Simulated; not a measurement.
# Direct or indirect: AsN sheet (P3m1)

```
As N
1.0
     2.96583    0.00000    0.00000
     1.48292    2.56849    0.00000
     0.00000    0.00000   25.87928
As N
1 1
Direct
  0.66667 0.66667 0.35094
  0.00000 0.00000 0.31421
```

Method: PBE, independent particles, without spin-orbit coupling, line width 0.05 eV (Gaussian). The band structure gives a fundamental gap of 1.99 eV. The spectrum of vertical transitions near the edge:

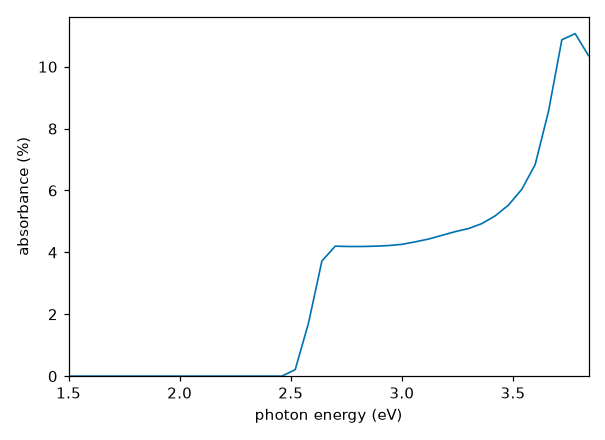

Task: Is the gap direct or indirect, and about where do vertical transitions set in?

Result: Indirect, by the band path, whose least direct gap is 2.60 eV. The curves fit this: they stay near zero above 1.99 eV and rise only from about 2.6 eV, though a forbidden direct transition would look alike. Lines are broadened by 0.05 eV, which spreads the edge, and phonons, which would give weak absorption from the fundamental gap up, are left out.

Note: cells built here by substitution need not match a known phase.

Wall times of the underlying runs (PBE, AsN, 2 atoms, k-mesh 10×10×1, cutoff 420 eV), all on 4 threads of Intel Xeon Platinum 8488C (Sapphire Rapids), shared host:

| run | dense mesh | wall time |
| --- | --- | --- |
| cell relaxation | – | 12 s |
| SCF and bands | – | 2.5 s |
| SCF and optical response | 18×18×1 | 13 s |

[Logs are printed without paths, hosts, clocks, repeated set-up lines and the standing remarks that a program may print on its own settings, such as how far it seeks lower states.]
